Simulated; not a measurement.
# Density of states and valence spectrum of HfNCl bilayer

HfNCl bilayer, a = 3.565 Å in the plane. Calculated with the PBEsol functional (a plane-wave cutoff of 420 eV and 12 × 12 × 1 k-points). Each shell's density of states is weighted with its atomic cross section and broadened (Gaussian of 0.6 eV, Lorentzian of 0.2 eV growing by 0.03 eV per eV of depth). Atoms further below the surface count less.

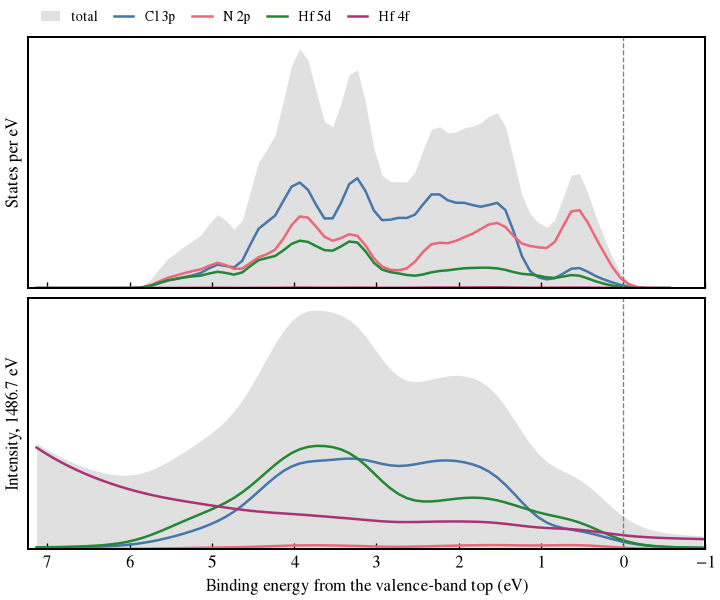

Of the filled states in the plot 34 % are N 2p, but they give 2 % of the intensity that these states yield at 1486.7 eV, since their cross section per electron is small. In the plot the spectrum peaks at 2.0 eV (Cl 3p, 51 %) and 3.7 eV (a mix, Hf 5d first with 43 %). Other strong lines lie outside the plot: Hf 4f at 10.8 eV and Cl 3s at 14.5 eV. Measured levels of such inner shells lie deeper. Spin–orbit coupling, left out here, splits the Hf 4f line. With the lifetime broadening chosen here, their tails reach into the plot and count in the shares. Deeper filled states (mostly N 2s, near 13.0 eV) aren't shown.

Kohn–Sham levels stand in for ionisation energies here, which is an approximation. Spin–orbit coupling is left out; it splits the Hf 4f level in two, over 1 eV apart. PBEsol also puts this level too high.

Measured cost: 36 s on 4 threads of Arm Neoverse V1, shared host (SCF, states at listed k-points, fields at the nuclei and DOS, PBEsol, HfNCl, 12 atoms, k-mesh 12×12×1, cutoff 420 eV).
